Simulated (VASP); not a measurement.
# Band structure of ZnSe, by element

Stilleite (ZnSe) (space group F4̄3m, No. 216), a = 5.668 Å. Computed with LDA in VASP (a plane-wave cutoff of 350 eV and 10 × 10 × 10 k-points). The size of the dots shows how much of each state lies on each element, as shares of the weight projected on atoms.

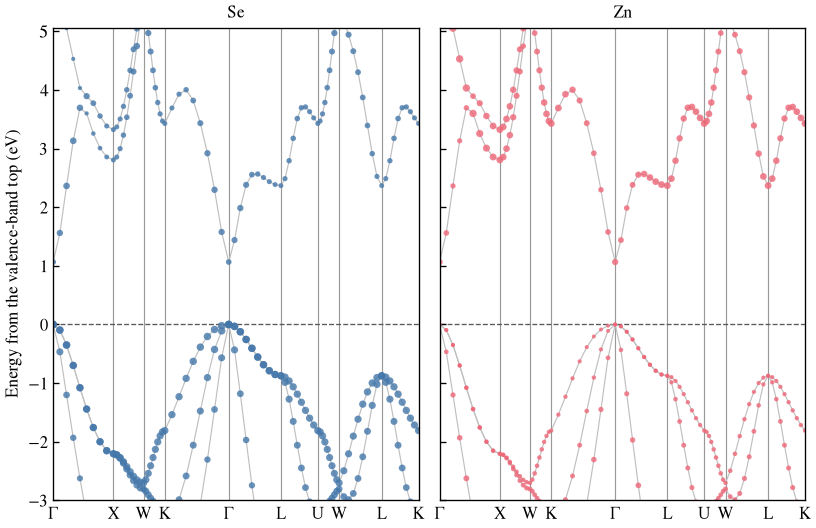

At the valence-band top, at Γ, 79 % of the weight lies on Se and 21 % on Zn. At the conduction-band bottom, at Γ, 55 % of the weight lies on Zn and 45 % on Se. Both band edges lie at Γ on this path. The gap is 1.07 eV and direct on this path, to within 0.01 eV. LDA as a rule gives too small a gap, so the measured one is probably larger. The run leaves out spin–orbit coupling, which splits some of these bands by up to a few tenths of an eV.

Measured cost: 4 s on 4 MPI ranks of Intel Xeon 6975P-C (Granite Rapids), shared host (VASP, SCF and bands, LDA, ZnSe, 2 atoms, k-mesh 10×10×10, cutoff 350 eV).
